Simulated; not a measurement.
## Geometry relaxation, with input and output: CrAgSe2 (part 1 of 2)

System: CrAgSe2 (R3m, 4 atoms in the cell).
Method: DFT PBE, spin-orbit coupling, plane waves, PAW.

The structure derives from an entry of the Crystallography Open Database. It belongs to a series of runs on one base structure; here: volume 21.445 Å³/atom. Figures and captions count atoms from 1; the log counts them from 0 in places.

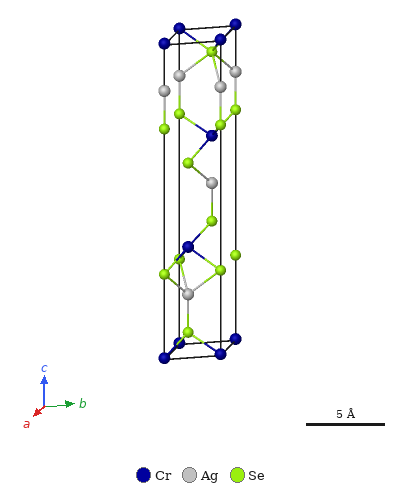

Fig. 1: The structure as given in the input (ball-and-stick view of the cell 3 times as large as that of the calculation, set on its symmetry axes, seen slightly off an axis). An atom can appear more than once, as a periodic image. Near neighbours in the periodic cell (some may lie outside the picture): Cr has 6 Se at 2.53 to 2.58 Å; Ag has 4 Se at 2.55 to 2.80 Å; Se has 1 Ag at 2.55 Å and 3 Cr at 2.53 Å; Se has 3 Ag at 2.80 Å and 3 Cr at 2.58 Å.

### Input
```yaml
crystal:
  lattice:
    - [1.8770236403, 1.083700104, 7.0283671332]
    - [-1.8770236403, 1.083700104, 7.0283671332]
    - [0.0, -2.167400208, 7.0283671332]
  atoms:
    - { symbol: Cr, position: [-0.0045539053, -0.0045539053, -0.0045539053], spin: 2.98, spin_axis: [0.0, 0.0, 1.0] }
    - { symbol: Ag, position: [0.145905906, 0.145905906, 0.145905906] }
    - { symbol: Se, position: [0.2668597065, 0.2668597065, 0.2668597065] }
    - { symbol: Se, position: [0.7287882928, 0.7287882928, 0.7287882928] }
basis:
  ecutwfc: 420
  ecutrho_ratio: 4
kpoints:
  mp_grid: { grid: [10, 10, 10] }
hamiltonian:
  xc: pbe
scf:
  occupations: { method: gaussian, width: 0.05 }
output:
  forces: true
  stress: true
  eigenvalues: true
  populations: true
magnetization:
  noncollinear: true
  spin_orbit: true
relax:
  f_tol: 0.01
  max_steps: 40
  cell: { stress_tol: 0.1, fix: [volume] }
```

Run on 4 threads of AMD EPYC (Zen 3), 32 GiB of memory available, shared host.

Launched with:
```bash
dft run input.yaml --threads 4 --pin off --max-ram 7168MiB --backend cpu --events-out ev --progress --plain --runs-dir out
```

### Log
```
basis.fft_grid_basis auto: the FFT boxes are laid along the combinations [[1, 0, -1], [0, 1, -1], [0, 0, 1]] of the cell's own vectors, 3.754, 3.754 and 7.355 Å long. The dense box has 27×27×50 points. Along the cell's own vectors, as sized, it would have 50×50×50, 3.43 times as many. Of the 3 symmetry operations that the crystal satisfies within crystal.symmetry.tolerance (time reversal apart; of a slab, those that keep its plane) the dense box along the cell's own vectors carries 3, and the one as laid loses 2 of those. basis.fft_grid_basis: typed keeps the cell's own vectors: state it where this run's energies or levels are differenced outside the engine with another run's, or held beside a run that keeps those vectors.
Engine: dft, x86_64-unknown-linux-gnu
Pseudopotentials: kind: paw_fr
Pseudopotential: Cr, paw_fr, valence charge 14, recommended cutoff 420 eV (normal), Cr.paw#standard-fr
Pseudopotential: Ag, paw_fr, valence charge 19, recommended cutoff 420 eV (normal), Ag.paw#standard-fr
Pseudopotential: Se, paw_fr, valence charge 16, recommended cutoff 420 eV (normal), Se.paw#standard-fr
Functional definition: PBE
  parameter kappa = 0.804
  parameter beta = 0.06672455060314922
  exchange = pbe_x(kappa = kappa, mu = beta*pi^2/3)
  correlation = pbe_c(beta = beta)
Crystal: 4 atoms, lattice volume = 85.780 Å³
Basis set: ecut = 420 eV, 1691 PW (Γ), FFT grids on a1−a3, a2−a3, a3, exchange–correlation on 54×54×100 points (8 copies of the dense FFT grid, shifted against one another)
Bands: 78, of which v1, the nominal top of the filled ones, is band 65 counted from 1 (64 counted from 0)
Symmetry: 3 space group operations + 3 with time reversal
Magnetic group: BNS 160.67 (UNI 1297), of the structure as read, at distance tolerance 4.4e-5 Å
k-points: 180 of 1000 (time reversal used)
Projection manifold: j_resolved (fully-relativistic pseudo-atomic orbitals)
Non-local potential: Cr, projectors of the file, l = 0: 3, l = 1: 4, l = 2: 6, l = 3: 2
Non-local potential: Ag, projectors of the file, l = 0: 3, l = 1: 4, l = 2: 4, l = 3: 2
Non-local potential: Se, projectors of the file, l = 0: 2, l = 1: 4, l = 2: 6, l = 3: 2
PAW form: soft (Blöchl's): semilocal exchange-correlation on the pseudo side does not see the compensation charge
PAW one-centre angular grid: Cr, 590 points (default); XC on 64 Gauss nodes
PAW one-centre angular grid: Ag, 590 points (default); XC on 96 Gauss nodes
PAW one-centre angular grid: Se, 590 points (default); XC on 96 Gauss nodes
Initial density: superposition of atomic densities (chi_scale 0.1, normalization cell, long waves kept (reshape's long-wave potential 0.11 eV rms))
Starting moments: Σ|m| = 2.98 μB on 1 of 4 sites
Initial wavefunctions: pseudopotential atomic-orbital guess
Functional: x = pbe(κ = 0.804, μ = 0.2195149727645171), c = pbe(β = 0.06672455060314922)
SCF iter   1: F=—  HF=-21911.446424 eV  |F-HF|=—  |Δ(HF+E_count)|=         —  Δρ=8.45e-2  dr2=1.42e1  dr2_m=1.25e-1  ethr=3.10e-3  |M|=2.90e0 ∫|m|=3.25e0 μB  |m|>n=0.0e0 m-floor=0.0e0 τ_xc=7.0e-16 mc-row=0.0e0  β_m=1.00  ⟨swp⟩=7.4  Hψ=63081  notcnv=0  defer=66
preconditioner: auto → Kerker (q_TF=auto, 2.605 Å⁻¹)  [metal: Δε(μ)=0.003 eV  Ē_g=7.152 eV  σ=0.050 eV  W_gap=0.04  n_scr=28 (ndim 8)  ℏωp=21.6 eV  f_vac=0.058  D(μ)=1.54/eV (n_scr^D=4)]
spin=Noncollinear: Kerker preconditioning applied to the charge; magnetization (m_x, m_y, m_z) channels mix plain (no charge-response kernel on spin).
SCF iter   2: F=—  HF=-21910.987912 eV  |F-HF|=—  |Δ(HF+E_count)|=   4.59e-1  Δρ=3.83e-2  dr2=1.70e0  dr2_m=3.61e-2  ethr=3.10e-3  |M|=3.00e0 ∫|m|=3.37e0 μB  |m|>n=0.0e0 m-floor=0.0e0 τ_xc=1.1e-3 mc-row=0.0e0  β_m=1.00  ⟨swp⟩=3.0  Hψ=29995  notcnv=0  defer=1001
preconditioner: auto → Resta (q_TF=auto, 2.605 Å⁻¹)  ε∞=8.9  [insulator: Δε(μ)=0.401 eV  Ē_g=7.705 eV  σ=0.050 eV  W_gap=1.00  n_scr=28 (ndim 8)  ℏωp=21.6 eV  f_vac=0.055  D(μ)=0.00/eV (n_scr^D=0)  ε∞_Penn≈8.9]
spin=Noncollinear: Resta preconditioning applied to the charge; magnetization (m_x, m_y, m_z) channels mix plain (no charge-response kernel on spin).
SCF iter   3: F=—  HF=-21910.835378 eV  |F-HF|=—  |Δ(HF+E_count)|=   1.53e-1  Δρ=2.20e-2  dr2=9.57e-1  dr2_m=7.12e-3  ethr=2.61e-3  |M|=3.00e0 ∫|m|=3.47e0 μB  |m|>n=0.0e0 m-floor=0.0e0 τ_xc=1.5e-3 mc-row=0.0e0  β_m=1.00  ⟨swp⟩=2.0  Hψ=17649  notcnv=0  defer=983
SCF iter   4: F=—  HF=-21910.671864 eV  |F-HF|=—  |Δ(HF+E_count)|=   1.64e-1  Δρ=1.01e-2  dr2=1.16e-1  dr2_m=8.18e-3  ethr=1.47e-3  |M|=3.00e0 ∫|m|=3.53e0 μB  |m|>n=0.0e0 m-floor=0.0e0 τ_xc=1.9e-3 mc-row=0.0e0  β_m=1.00  ⟨swp⟩=2.2  Hψ=21284  notcnv=0  defer=959
SCF iter   5: F=—  HF=-21910.661419 eV  |F-HF|=—  |Δ(HF+E_count)|=   1.04e-2  Δρ=5.64e-3  dr2=4.21e-2  dr2_m=1.77e-3  ethr=1.78e-4  |M|=3.00e0 ∫|m|=3.50e0 μB  |m|>n=0.0e0 m-floor=0.0e0 τ_xc=2.1e-3 mc-row=0.0e0  β_m=0.30  ⟨swp⟩=2.5  Hψ=23709  notcnv=0  defer=905
SCF iter   6: F=—  HF=-21910.668985 eV  |F-HF|=—  |Δ(HF+E_count)|=   7.57e-3  Δρ=2.91e-3  dr2=1.11e-2  dr2_m=9.30e-4  ethr=6.48e-5  |M|=3.00e0 ∫|m|=3.49e0 μB  |m|>n=0.0e0 m-floor=0.0e0 τ_xc=2.2e-3 mc-row=0.0e0  β_m=0.30  ⟨swp⟩=2.0  Hψ=15230  notcnv=0  defer=902
Mixer restart at iter 6: flushing history
spin-set hold released at iteration 6 (site moments contracting): the magnetisation degrees of freedom join the quasi-Newton model from the next iteration; the mixer history was flushed
SCF iter   7: F=—  HF=-21910.674003 eV  |F-HF|=—  |Δ(HF+E_count)|=   5.02e-3  Δρ=1.36e-3  dr2=1.95e-3  dr2_m=1.96e-4  ethr=1.71e-5  |M|=3.00e0 ∫|m|=3.49e0 μB  |m|>n=0.0e0 m-floor=0.0e0 τ_xc=2.3e-3 mc-row=0.0e0  β_m=0.45  ⟨swp⟩=2.0  Hψ=16111  notcnv=0  defer=902
SCF iter   8: F=—  HF=-21910.678776 eV  |F-HF|=—  |Δ(HF+E_count)|=   4.77e-3  Δρ=1.26e-3  dr2=1.12e-3  dr2_m=3.13e-4  ethr=2.99e-6  |M|=3.00e0 ∫|m|=3.48e0 μB  |m|>n=0.0e0 m-floor=0.0e0 τ_xc=2.5e-3 mc-row=0.0e0  β_m=0.68  ⟨swp⟩=2.0  Hψ=16891  notcnv=0  defer=902
SCF iter   9: F=—  HF=-21910.681363 eV  |F-HF|=—  |Δ(HF+E_count)|=   2.59e-3  Δρ=6.11e-4  dr2=1.80e-4  dr2_m=7.35e-5  ethr=1.72e-6  |M|=3.00e0 ∫|m|=3.46e0 μB  |m|>n=0.0e0 m-floor=0.0e0 τ_xc=2.8e-3 mc-row=0.0e0  β_m=0.84  ⟨swp⟩=2.0  Hψ=19945  notcnv=0  defer=902
SCF iter  10: F=—  HF=-21910.681539 eV  |F-HF|=—  |Δ(HF+E_count)|=   1.75e-4  Δρ=1.66e-4  dr2=3.29e-5  dr2_m=2.98e-7  ethr=2.76e-7  |M|=3.00e0 ∫|m|=3.45e0 μB  |m|>n=0.0e0 m-floor=0.0e0 τ_xc=2.9e-3 mc-row=0.0e0  β_m=0.77  ⟨swp⟩=2.0  Hψ=22311  notcnv=0  defer=902
SCF iter  11: F=—  HF=-21910.681514 eV  |F-HF|=—  |Δ(HF+E_count)|=   2.50e-5  Δρ=4.84e-5  dr2=4.20e-6  dr2_m=2.38e-7  ethr=5.06e-8  |M|=3.00e0 ∫|m|=3.45e0 μB  |m|>n=0.0e0 m-floor=0.0e0 τ_xc=2.9e-3 mc-row=0.0e0  β_m=0.89  ⟨swp⟩=2.0  Hψ=23620  notcnv=0  defer=902
SCF iter  12: F=—  HF=-21910.681518 eV  |F-HF|=—  |Δ(HF+E_count)|=   3.86e-6  Δρ=5.56e-5  dr2=3.92e-6  dr2_m=2.60e-7  ethr=6.46e-9  |M|=3.00e0 ∫|m|=3.45e0 μB  |m|>n=0.0e0 m-floor=0.0e0 τ_xc=2.9e-3 mc-row=0.0e0  β_m=0.94  ⟨swp⟩=2.0  Hψ=22327  notcnv=0  defer=902
iter 13 did not close the SCF: its close was put off until two iterations running show no level that it waits for move by more than its bar (scf_convergence_deferred on its scf_iter line)
SCF iter  13: F=-21910.681518 eV  HF=-21910.681518 eV  |F-HF|=3.10e-8  |Δ(HF+E_count)|=   2.61e-7  Δρ=8.43e-6  dr2=6.38e-8  dr2_m=4.87e-9  ethr=1.54e-10  |M|=3.00e0 ∫|m|=3.45e0 μB  |m|>n=0.0e0 m-floor=0.0e0 τ_xc=2.9e-3 mc-row=0.0e0  β_m=0.88  ⟨swp⟩=10.0  Hψ=63012  notcnv=0
iter 14 did not close the SCF: its close was put off until two iterations running show no level that it waits for move by more than its bar (scf_convergence_deferred on its scf_iter line)
SCF iter  14: F=-21910.681518 eV  HF=-21910.681518 eV  |F-HF|=1.51e-8  |Δ(HF+E_count)|=   6.63e-9  Δρ=4.85e-6  dr2=2.39e-8  dr2_m=4.22e-10  ethr=9.82e-11  |M|=3.00e0 ∫|m|=3.45e0 μB  |m|>n=0.0e0 m-floor=0.0e0 τ_xc=2.9e-3 mc-row=0.0e0  β_m=0.87  ⟨swp⟩=1.9  Hψ=41235  notcnv=0
SCF iter  15: F=-21910.681518 eV  HF=-21910.681518 eV  |F-HF|=6.33e-9  |Δ(HF+E_count)|=   1.36e-9  Δρ=2.66e-6  dr2=8.41e-9  dr2_m=1.54e-10  ethr=3.68e-11  |M|=3.00e0 ∫|m|=3.45e0 μB  |m|>n=0.0e0 m-floor=0.0e0 τ_xc=2.9e-3 mc-row=0.0e0  ⟨swp⟩=2.0  Hψ=42172  notcnv=0
SCF 1 converged in 15 iterations: F = -21910.681518 eV  dr2 = 8.41e-9
  greatest PAW one-centre occupation: 1.000 electrons in one spin orbital (limit 2), on the Ag atom at site 1 (counted from 0), in its partial waves of l = 0
relax step   1: F+E_penalty+E_count = -21910.68151786 eV  Δ(F+E_penalty+E_count) = +0.000e0 eV  max|allowed force component| = 1.204e-2 eV/Å  Δτ_max = 0.0000 Å  P = -0.028 GPa  Ω = 85.780 Å³  fix = [volume]  reactions: volume -0.028 GPa  (15 SCF iters, dr2 threshold 1.00e-7 eV, accepted)
Basis set: ecut = 420 eV, 1703 PW (Γ), FFT grids on a1−a3, a2−a3, a3, exchange–correlation on 54×54×100 points (8 copies of the dense FFT grid, shifted against one another)
Projection manifold: j_resolved (fully-relativistic pseudo-atomic orbitals)
Initial density: handed on by an earlier stage of this run
Starting moments: Σ|m| = 2.98 μB on 1 of 4 sites; this step starts from the density that it was given
Initial wavefunctions: those handed on with the density
iter 1 solved again at ethr=2.08e-8 eV; its pass at ethr=3.10e-3 eV (dr2=1.35e-5 eV) is discarded
SCF iter   1: F=—  HF=-21910.681530 eV  |F-HF|=—  |Δ(HF+E_count)|=         —  Δρ=1.03e-4  dr2=1.25e-5  dr2_m=1.09e-6  ethr=2.08e-8  |M|=3.00e0 ∫|m|=3.45e0 μB  |m|>n=0.0e0 m-floor=0.0e0 τ_xc=2.9e-3 mc-row=0.0e0  β_m=0.30  ⟨swp⟩=2.5  Hψ=55860  notcnv=0
preconditioner: auto → Resta (q_TF=auto, 2.605 Å⁻¹)  ε∞=8.7  [insulator: Δε(μ)=0.218 eV  Ē_g=7.786 eV  σ=0.050 eV  W_gap=1.00  n_scr=28 (ndim 8)  ℏωp=21.6 eV  f_vac=0.083  D(μ)=0.00/eV (n_scr^D=0)  ε∞_Penn≈8.7]
spin=Noncollinear: Resta preconditioning applied to the charge; magnetization (m_x, m_y, m_z) channels mix plain (no charge-response kernel on spin).
SCF iter   2: F=—  HF=-21910.681528 eV  |F-HF|=—  |Δ(HF+E_count)|=   1.98e-6  Δρ=7.28e-5  dr2=5.67e-6  dr2_m=5.87e-7  ethr=1.92e-8  |M|=3.00e0 ∫|m|=3.45e0 μB  |m|>n=0.0e0 m-floor=0.0e0 τ_xc=2.9e-3 mc-row=0.0e0  β_m=0.63  ⟨swp⟩=1.0  Hψ=14040  notcnv=0
SCF iter   3: F=—  HF=-21910.681529 eV  |F-HF|=—  |Δ(HF+E_count)|=   1.14e-6  Δρ=3.51e-5  dr2=1.27e-6  dr2_m=7.24e-8  ethr=8.73e-9  |M|=3.00e0 ∫|m|=3.45e0 μB  |m|>n=0.0e0 m-floor=0.0e0 τ_xc=2.9e-3 mc-row=0.0e0  β_m=0.55  ⟨swp⟩=2.0  Hψ=18882  notcnv=0
SCF iter   4: F=—  HF=-21910.681529 eV  |F-HF|=—  |Δ(HF+E_count)|=   8.63e-8  Δρ=1.28e-5  dr2=1.98e-7  dr2_m=5.49e-9  ethr=1.96e-9  |M|=3.00e0 ∫|m|=3.45e0 μB  |m|>n=0.0e0 m-floor=0.0e0 τ_xc=2.9e-3 mc-row=0.0e0  β_m=0.56  ⟨swp⟩=2.0  Hψ=20276  notcnv=0
SCF iter   5: F=—  HF=-21910.681529 eV  |F-HF|=—  |Δ(HF+E_count)|=   8.96e-9  Δρ=5.08e-6  dr2=2.56e-8  dr2_m=9.52e-10  ethr=3.04e-10  |M|=3.00e0 ∫|m|=3.45e0 μB  |m|>n=0.0e0 m-floor=0.0e0 τ_xc=2.9e-3 mc-row=0.0e0  β_m=0.66  ⟨swp⟩=2.0  Hψ=14978  notcnv=0
SCF iter   6: F=-21910.681529 eV  HF=-21910.681529 eV  |F-HF|=1.28e-9  |Δ(HF+E_count)|=   5.03e-9  Δρ=1.59e-6  dr2=3.18e-9  dr2_m=2.88e-11  ethr=1.39e-11  |M|=3.00e0 ∫|m|=3.45e0 μB  |m|>n=0.0e0 m-floor=0.0e0 τ_xc=2.9e-3 mc-row=0.0e0  ⟨swp⟩=4.0  Hψ=39801  notcnv=0
SCF 2 converged in 6 iterations: F = -21910.681529 eV  dr2 = 3.18e-9
relax step   2: F+E_penalty+E_count = -21910.68152935 eV  Δ(F+E_penalty+E_count) = -1.149e-5 eV  max|allowed force component| = 7.150e-3 eV/Å  Δτ_max = 0.0018 Å  P = +0.002 GPa  Ω = 85.780 Å³  energy of the carried Pulay correction = +4.138e-16 eV  fix = [volume]  reactions: volume +0.002 GPa  (6 SCF iters, dr2 threshold 9.06e-9 eV, accepted)
Projection manifold: j_resolved (fully-relativistic pseudo-atomic orbitals)
Initial wavefunctions: pseudopotential atomic-orbital guess (no wavefunctions were taken with the density)
iter 1 solved again at ethr=3.93e-7 eV; its pass at ethr=3.10e-3 eV (dr2=2.56e-4 eV) is discarded
SCF iter   1: F=—  HF=-21910.681522 eV  |F-HF|=—  |Δ(HF+E_count)|=         —  Δρ=1.40e-5  dr2=7.06e-9  dr2_m=2.66e-8  ethr=3.93e-7  |M|=3.00e0 ∫|m|=3.45e0 μB  |m|>n=0.0e0 m-floor=0.0e0 τ_xc=2.9e-3 mc-row=0.0e0  β_m=0.30  ⟨swp⟩=3.0  Hψ=98221  notcnv=0
eigensolver tolerance schedule: the retry pair's looser diagonalisation over-reported the residual by 36209.76 of it (diagonalisation noise at an unbounded share of the residual, at the tolerance the schedule requests for it); recorded, not acted on — ethr = c·dr2/N_el stays at c = 1.0e-1
spin=Noncollinear: Resta preconditioning applied to the charge; magnetization (m_x, m_y, m_z) channels mix plain (no charge-response kernel on spin).
SCF iter   2: F=—  HF=-21910.681524 eV  |F-HF|=—  |Δ(HF+E_count)|=   2.67e-6  Δρ=9.86e-6  dr2=3.80e-9  dr2_m=1.30e-8  ethr=1.09e-11  |M|=3.00e0 ∫|m|=3.45e0 μB  |m|>n=0.0e0 m-floor=0.0e0 τ_xc=2.9e-3 mc-row=0.0e0  β_m=0.65  ⟨swp⟩=2.9  Hψ=28351  notcnv=0
SCF iter   3: F=—  HF=-21910.681528 eV  |F-HF|=—  |Δ(HF+E_count)|=   3.82e-6  Δρ=2.32e-6  dr2=6.74e-9  dr2_m=1.97e-10  ethr=5.85e-12  |M|=3.00e0 ∫|m|=3.45e0 μB  |m|>n=0.0e0 m-floor=0.0e0 τ_xc=2.9e-3 mc-row=0.0e0  β_m=0.50  ⟨swp⟩=2.0  Hψ=19801  notcnv=0
SCF iter   4: F=-21910.681528 eV  HF=-21910.681528 eV  |F-HF|=6.69e-10  |Δ(HF+E_count)|=   7.70e-9  Δρ=4.95e-7  dr2=3.82e-10  dr2_m=5.27e-12  ethr=1.23e-12  |M|=3.00e0 ∫|m|=3.45e0 μB  |m|>n=0.0e0 m-floor=0.0e0 τ_xc=2.9e-3 mc-row=0.0e0  ⟨swp⟩=3.1  Hψ=44303  notcnv=0
SCF 3 converged in 4 iterations: F = -21910.681528 eV  dr2 = 3.82e-10
relax step   3: F+E_penalty+E_count = -21910.68152832 eV  Δ(F+E_penalty+E_count) = +1.028e-6 eV  max|allowed force component| = 7.138e-3 eV/Å  Δτ_max = 0.0000 Å  P = +0.002 GPa  Ω = 85.780 Å³  fix = [volume]  reactions: volume +0.002 GPa  stress off target by 9.33e-3 GPa on what of the cell is left free  SCF on the basis re-selected at this cell (its energy is not comparable with the rows above)  (4 SCF iters)
```

Run time: the PBE fixed-volume relaxation with spin-orbit coupling behind this (4 atoms in its input) needed 4.5 min of wall time on 4 threads of AMD EPYC 7R43 (Zen 3). The machine was shared with other jobs. The program was a development build.
